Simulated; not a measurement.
# AlO+ (triplet): wave-function methods side by side at distance Al1–O2 = 1.920 Å, cc-pVDZ, part 2 of 2

Gaussian basis; cc-pVDZ, core rule «outside noble gas», up to 6 orbitals frozen.

### 8 CCSDT(Q) on UHF

The input, in.yaml:

```yaml
crystal:
  periodic: [false, false, false]
  atoms:
    - {symbol: Al, position_ang: [0.000000, 0.000000, 0.000000]}
    - {symbol: O, position_ang: [0.000000, 0.000000, 1.920000]}
basis:
  gaussian: {orbitals: cc-pVDZ}
total_charge: 1
magnetization: {spin_polarized: true, initial_magnetization: 2}
correlation: {method: ccsdt_q, electrons: outside_noble_gas}
```

The run is started by

```console
dft run in.yaml --threads 1 --pin off --events-out ev --progress --plain --max-ram 4096MiB --backend cpu
```

What it wrote, shortened:

```text
Functional definition: HF
  name "HF"
  cite "Fock, Z. Phys. 61, 126 (1930) doi:10.1007/BF01340294"
  parent pbe
[...]
543 factors; integrals over basis functions are off by at most 1.4e-7 eV
[...]
mean field -8611.02012103 eV, -316.4491526888 hartree, gradient 3.7e-6 eV, S^2 2.084535; 12 other end points of the search recorded, 0 dependent functions left out
determinant -8611.02012103 eV, -316.4491526888 hartree, with singles and doubles -8615.96021034 eV, -316.6306976224 hartree
determinant -8610.34262097 eV, -316.4242550208 hartree, with singles and doubles -8614.79083765 eV, -316.5877239687 hartree
determinant -8608.68112293 eV, -316.3631960940 hartree, with singles and doubles -8613.63156580 eV, -316.5451215140 hartree
6 core orbitals not correlated: weight in the atoms' cores, before any rotation towards them, 1.000 or more for the frozen orbitals, at most 0.000 for the correlated occupied ones
reference -8611.02012103 eV, -316.4491526888 hartree; 5, 3 occupied and 21, 23 virtual orbitals, 543 factors
second order -4.30299969 eV of doubles, -0.00000000 eV of singles
cycle   1  -4.61267749 eV  change   -3.1e-1 eV  update   8.2e-2
[...]
cycle  23  -5.10428959 eV  change   -4.4e-7 eV  update   4.0e-7
perturbative correction -0.01807407 eV, -0.0006642100 hartree
Total energy: -8616.14248469 eV, -316.6373960814 hartree
```

Wall time 6 s (1 thread of AMD EPYC 7R13, shared host).

From the report: ⟨S²⟩ of the determinant 2.085 (pure triplet: 2.00); correlation -5.1224 eV; T1 0.038; largest double amplitude 0.08.

### 9 CCSDTQ on ROHF

Edit in.yaml of step 8 so:

```diff
@@ -8,3 +8,3 @@
 total_charge: 1
-magnetization: {spin_polarized: true, initial_magnetization: 2}
-correlation: {method: ccsdt_q, electrons: outside_noble_gas}
+magnetization: {spin_polarized: false, initial_magnetization: 2}
+correlation: {method: ccsdtq, electrons: outside_noble_gas}
```

The run is started by

```console
dft run in.yaml --threads 2 --pin off --events-out ev --progress --plain --max-ram 24576MiB --backend cuda --devices 0, --max-vram 18GiB
```

What it wrote, shortened:

```text
Functional definition: HF
  name "HF"
  cite "Fock, Z. Phys. 61, 126 (1930) doi:10.1007/BF01340294"
  parent pbe
[...]
543 factors; integrals over basis functions are off by at most 1.4e-7 eV
[...]
mean field -8610.65183180 eV, -316.4356183093 hartree, gradient 2.9e-6 eV, S^2 2.000000; 8 other end points of the search recorded, 0 dependent functions left out
[...]
determinant -8610.65183180 eV, -316.4356183093 hartree, with singles and doubles -8615.91515036 eV, -316.6290416987 hartree
determinant -8610.18460075 eV, -316.4184478847 hartree, with singles and doubles -8614.78800863 eV, -316.5876200041 hartree
determinant -8608.58524395 eV, -316.3596726064 hartree, with singles and doubles -8613.62903811 eV, -316.5450286231 hartree
6 core orbitals not correlated: weight in the atoms' cores, before any rotation towards them, 1.000 or more for the frozen orbitals, at most 0.000 for the correlated occupied ones
reference -8610.65183180 eV, -316.4356183093 hartree; 5, 3 occupied and 21, 23 virtual orbitals, 543 factors
second order -4.67685614 eV of doubles, -0.12042285 eV of singles
cycle   1  -4.93624968 eV  change   -1.3e-1 eV  update   1.1e-1
[...]
cycle   2  -5.48585035 eV  change   -1.4e-8 eV  update   8.4e-7
Total energy: -8616.13768215 eV, -316.6372195913 hartree
```

Wall time 23 s (1 × H100 (card shared with other runs) with 2 threads of AMD EPYC 7R13, shared host); peak host memory 0.85 GiB.

From the report: correlation -5.4859 eV; T1 0.056; largest double amplitude 0.09.

### 10 CCSDTQ on UHF

Edit in.yaml of step 9 so:

```diff
@@ -8,3 +8,3 @@
 total_charge: 1
-magnetization: {spin_polarized: false, initial_magnetization: 2}
+magnetization: {spin_polarized: true, initial_magnetization: 2}
 correlation: {method: ccsdtq, electrons: outside_noble_gas}
```

Same command.

What it wrote, shortened:

```text
Functional definition: HF
  name "HF"
  cite "Fock, Z. Phys. 61, 126 (1930) doi:10.1007/BF01340294"
  parent pbe
[...]
543 factors; integrals over basis functions are off by at most 1.4e-7 eV
[...]
mean field -8611.02012103 eV, -316.4491526888 hartree, gradient 3.7e-6 eV, S^2 2.084535; 12 other end points of the search recorded, 0 dependent functions left out
determinant -8611.02012103 eV, -316.4491526888 hartree, with singles and doubles -8615.96020924 eV, -316.6306975821 hartree
determinant -8610.34262097 eV, -316.4242550208 hartree, with singles and doubles -8614.79083663 eV, -316.5877239312 hartree
determinant -8608.68112293 eV, -316.3631960940 hartree, with singles and doubles -8613.63156531 eV, -316.5451214960 hartree
6 core orbitals not correlated: weight in the atoms' cores, before any rotation towards them, 1.000 or more for the frozen orbitals, at most 0.000 for the correlated occupied ones
reference -8611.02012103 eV, -316.4491526888 hartree; 5, 3 occupied and 21, 23 virtual orbitals, 543 factors
second order -4.30299969 eV of doubles, -0.00000000 eV of singles
cycle   1  -4.61267840 eV  change   -3.1e-1 eV  update   8.3e-2
[...]
cycle   2  -5.11892530 eV  change    1.7e-7 eV  update   6.7e-7
Total energy: -8616.13904633 eV, -316.6372697239 hartree
```

Wall time 29 s (1 × H100 (card shared with other runs) with 2 threads of AMD EPYC 7R13, shared host); peak host memory 0.85 GiB.

From the report: ⟨S²⟩ of the determinant 2.085 (pure triplet: 2.00); correlation -5.1189 eV; T1 0.038; largest double amplitude 0.08.

### 11 CASSCF and MRCISD+Q, 4 electrons in 4 orbitals

The input, in.yaml:

```yaml
crystal:
  periodic: [false, false, false]
  atoms:
    - {symbol: Al, position_ang: [0.000000, 0.000000, 0.000000]}
    - {symbol: O, position_ang: [0.000000, 0.000000, 1.920000]}
basis:
  gaussian: {orbitals: cc-pVDZ}
total_charge: 1
magnetization: {spin_polarized: false, initial_magnetization: 2}
correlation: {method: fic_mrcisd_q, electrons: outside_noble_gas, active_space: {window: {electrons: 4, orbitals: 4}}}
```

The run is started by

```console
dft run in.yaml --threads 1 --pin off --events-out ev --progress --plain --max-ram 4096MiB --backend cpu
```

What it wrote, shortened:

```text
Functional definition: HF
  name "HF"
  cite "Fock, Z. Phys. 61, 126 (1930) doi:10.1007/BF01340294"
  parent pbe
[...]
309 factors; integrals over basis functions are off by at most 7.5e-4 eV
[...]
mean field -8610.65177881 eV, -316.4356163619 hartree, gradient 2.9e-6 eV, S^2 2.000000; 6 other end points of the search recorded, 0 dependent functions left out
reference -8610.65177881 eV, -316.4356163619 hartree; 11, 9 occupied and 21, 23 virtual orbitals, 309 factors
state -8611.47907672 eV, -316.4660189994 hartree
contracted CI cycle   1: correlation 0.00000000 eV, 0.0000000000 hartree, residual 2.16e1 eV
contracted CI cycle   2: correlation -4.10483880 eV, -0.1508500435 hartree, residual 3.40e0 eV
contracted CI cycle   3: correlation -4.28313402 eV, -0.1574022720 hartree, residual 1.19e0 eV
contracted CI cycle   4: correlation -4.31003885 eV, -0.1583910064 hartree, residual 4.65e-1 eV
contracted CI cycle   5: correlation -4.31422638 eV, -0.1585448951 hartree, residual 1.90e-1 eV
contracted CI cycle   6: correlation -4.31481977 eV, -0.1585667019 hartree, residual 6.25e-2 eV
contracted CI cycle   7: correlation -4.31489060 eV, -0.1585693047 hartree, residual 2.23e-2 eV
contracted CI cycle   8: correlation -4.31489984 eV, -0.1585696443 hartree, residual 8.00e-3 eV
contracted CI cycle   9: correlation -4.31490095 eV, -0.1585696852 hartree, residual 2.75e-3 eV
contracted CI cycle  10: correlation -4.31490108 eV, -0.1585696899 hartree, residual 8.89e-4 eV
state -8611.47907672 eV, -316.4660189994 hartree; corrected -8616.07496783 eV, -316.6349148825 hartree
Total energy: -8616.07496783 eV, -316.6349148825 hartree
```

It took 1.3 s on 1 thread of AMD EPYC 7R13, shared host.

From the report: 18 determinants; active occupations 1.95, 1.00, 1.00, 0.05.

### 12 CASSCF and NEVPT2, 4 electrons in 4 orbitals

Edit in.yaml of step 11 so:

```diff
@@ -9,2 +9,2 @@
 magnetization: {spin_polarized: false, initial_magnetization: 2}
-correlation: {method: fic_mrcisd_q, electrons: outside_noble_gas, active_space: {window: {electrons: 4, orbitals: 4}}}
+correlation: {method: sc_nevpt2, electrons: outside_noble_gas, active_space: {window: {electrons: 4, orbitals: 4}}}
```

Same command.

What it wrote, shortened:

```text
Functional definition: HF
  name "HF"
  cite "Fock, Z. Phys. 61, 126 (1930) doi:10.1007/BF01340294"
  parent pbe
[...]
309 factors; integrals over basis functions are off by at most 7.5e-4 eV
[...]
mean field -8610.65177881 eV, -316.4356163619 hartree, gradient 2.9e-6 eV, S^2 2.000000; 6 other end points of the search recorded, 0 dependent functions left out
reference -8610.65177881 eV, -316.4356163619 hartree; 11, 9 occupied and 21, 23 virtual orbitals, 309 factors
state -8611.47907672 eV, -316.4660189994 hartree
state -8611.47907672 eV, -316.4660189994 hartree; corrected -8615.51412377 eV, -316.6143042435 hartree
Total energy: -8615.51412377 eV, -316.6143042435 hartree
```

Run time: 1.1 s. Hardware: 1 thread of AMD EPYC 7R13, shared host.

From the report: 18 determinants; active occupations 1.95, 1.00, 1.00, 0.05.

### 13 Full CI

Edit in.yaml of step 12 so:

```diff
@@ -9,2 +9,2 @@
 magnetization: {spin_polarized: false, initial_magnetization: 2}
-correlation: {method: sc_nevpt2, electrons: outside_noble_gas, active_space: {window: {electrons: 4, orbitals: 4}}}
+correlation: {method: fci, electrons: outside_noble_gas}
```

The run is started by

```console
dft run in.yaml --threads 2 --pin off --events-out ev --progress --plain --max-ram 24576MiB --backend cuda --devices 0, --max-vram 18GiB
```

What it wrote, shortened:

```text
Functional definition: HF
  name "HF"
  cite "Fock, Z. Phys. 61, 126 (1930) doi:10.1007/BF01340294"
  parent pbe
[...]
543 factors; integrals over basis functions are off by at most 1.4e-7 eV
[...]
mean field -8610.65183180 eV, -316.4356183093 hartree, gradient 2.9e-6 eV, S^2 2.000000; 7 other end points of the search recorded, 0 dependent functions left out
[...]
determinant -8610.65183180 eV, -316.4356183093 hartree, with singles and doubles -8615.91489555 eV, -316.6290323345 hartree
determinant -8610.18460075 eV, -316.4184478847 hartree, with singles and doubles -8614.78729752 eV, -316.5875938715 hartree
6 core orbitals not correlated: weight in the atoms' cores, before any rotation towards them, 1.000 or more for the frozen orbitals, at most 0.000 for the correlated occupied ones
reference -8610.65183180 eV, -316.4356183093 hartree; 5, 3 occupied and 21, 23 virtual orbitals, 543 factors
state -8616.13709712 eV, -316.6371980916 hartree
Total energy: -8616.13709712 eV, -316.6371980916 hartree
```

Run time: 12 s. Hardware: 1 × H100 (card shared with other runs) with 2 threads of AMD EPYC 7R13, shared host; peak host memory 0.8 GiB.

From the report: 55,874,896 determinants, symmetry B2.

### 14 Natural occupations

Natural occupations of the FCI state about the gap (report; correlated orbitals 1 to 10): 1.979, 1.948, 1.914, 1.002, 0.990, 0.045, 0.045, 0.024, 0.010, 0.010. The count of effectively unpaired electrons, Σ n²(2 − n)², is 2.06; a single determinant of this spin has 2.

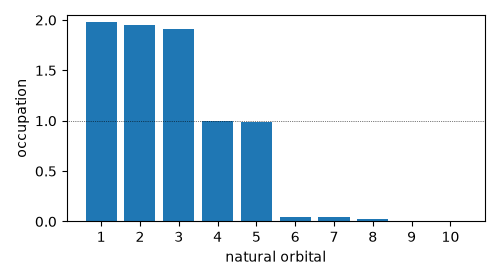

Natural occupations of the FCI state.

### 15 All levels against the top one

The yardstick is full CI for this spin, exact in this basis with these frozen cores. Rows without a time are mean-field rows or come out of runs for another level: lower rungs of the coupled-cluster runs, CASSCF and MRCISD of the multireference runs, or the Hartree-Fock search. The times of RCCSD(T), UCCSD(T) include forces.

Differences are taken before rounding.

| method | energy from the lowest ROHF (kJ/mol) | from FCI (kJ/mol) | time |
| --- | --- | --- | --- |
| ROHF | 0.0 | +529.3 |  |
| UHF | -35.5 | +493.7 |  |
| RMP2 | -462.9 | +66.4 |  |
| UMP2 | -450.7 | +78.5 |  |
| CISD | -486.4 | +42.8 | 0.85 s |
| RCCSD | -508.8 | +20.5 |  |
| UCCSD | -512.6 | +16.7 |  |
| RCCSD(T) | -525.5 | +3.8 | 1.8 s |
| UCCSD(T) | -524.7 | +4.6 | 2.1 s |
| BCCD(T) | -524.5 | +4.7 | 1.8 s |
| RCCSDT | -527.7 | +1.5 |  |
| UCCSDT | -528.0 | +1.2 |  |
| RCCSDT(Q) | -529.1 | +0.1 | 6 s |
| UCCSDT(Q) | -529.8 | -0.5 | 6 s |
| RCCSDTQ | -529.3 | -0.1 | 23 s (GPU) |
| UCCSDTQ | -529.4 | -0.2 | 29 s (GPU) |
| CASSCF pair | -79.8 | +449.4 |  |
| NEVPT2 pair | -469.1 | +60.1 | 1.1 s |
| MRCISD pair | -496.1 | +33.1 |  |
| MRCISD+Q pair | -523.3 | +6.0 | 1.3 s |
| FCI | -529.3 | 0 | 12 s (GPU) |

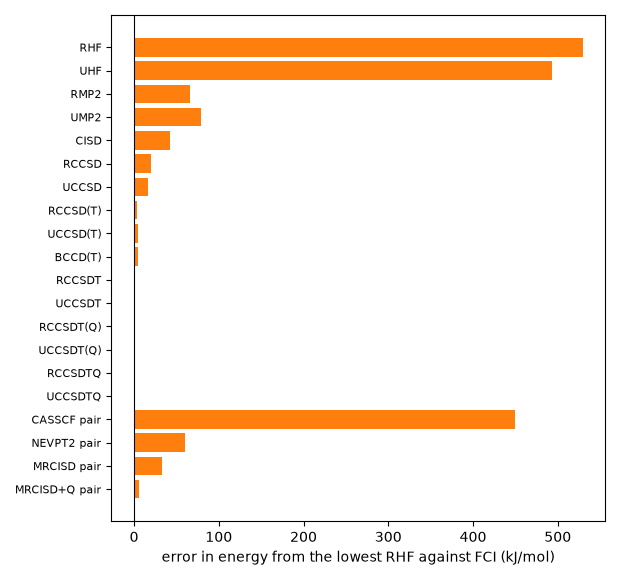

How far each level lands from FCI.

Some runs used a GPU and others CPU threads alone; cost is compared among the CPU runs only.

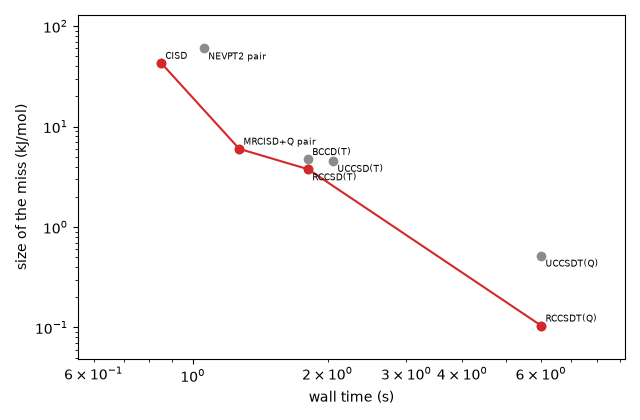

Miss against cost. Red marks the levels that no quicker level drawn beats. Times are from a shared host.

### 16 Summary of results

What follows sums up all 2 parts.

| quantity | value |
| --- | --- |
| FCI from the ROHF energy | -5.4853 eV |
| RMP2 from FCI | +66.4 kJ/mol |
| UMP2 from FCI | +78.5 kJ/mol |
| RCCSD from FCI | +20.5 kJ/mol |
| RCCSD(T) from FCI | +3.8 kJ/mol |
| UCCSD(T) from FCI | +4.6 kJ/mol |
| RCCSDT(Q) from FCI | +0.1 kJ/mol |
| UCCSDT(Q) from FCI | -0.5 kJ/mol |
| NEVPT2 pair from FCI | +60.1 kJ/mol |
| MRCISD+Q pair from FCI | +6.0 kJ/mol |
| levels within 1 kcal/mol (43 meV) | RCCSD(T), RCCSDT, UCCSDT, RCCSDT(Q), UCCSDT(Q), RCCSDTQ, UCCSDTQ |
| T1 diagnostic | 0.054 |
| effectively unpaired electrons | 2.06 |

In words: RCCSD(T) misses by +3.8 kJ/mol, 0.7 % of the correlation energy. UCCSDT(Q) falls below full CI: unrestricted runs freeze a spin-polarised core, another one than full CI's, and coupled cluster isn't variational. The occupations are near whole numbers, but T1 = 0.054 shows that the orbitals relax strongly. Of the multireference levels listed MRCISD+Q pair comes nearest in total energy (+6.0 kJ/mol), which doesn't show that its space is the better one. These misses are within one basis, not against nature; the frozen cores of restricted and unrestricted runs differ, which can shift their rows.

Levels on UHF freeze UHF's core orbitals, full CI those of ROHF, so the U rows can settle a little off it for that reason alone.

With open shells the CI space here admits some higher excitations, so it is larger than plain CISD.

For cost: RCCSDT(Q) gets within 0.1 kJ/mol in 6 s; the quickest level in the cost chart, CISD, takes 0.85 s and misses by 42.8 kJ/mol.
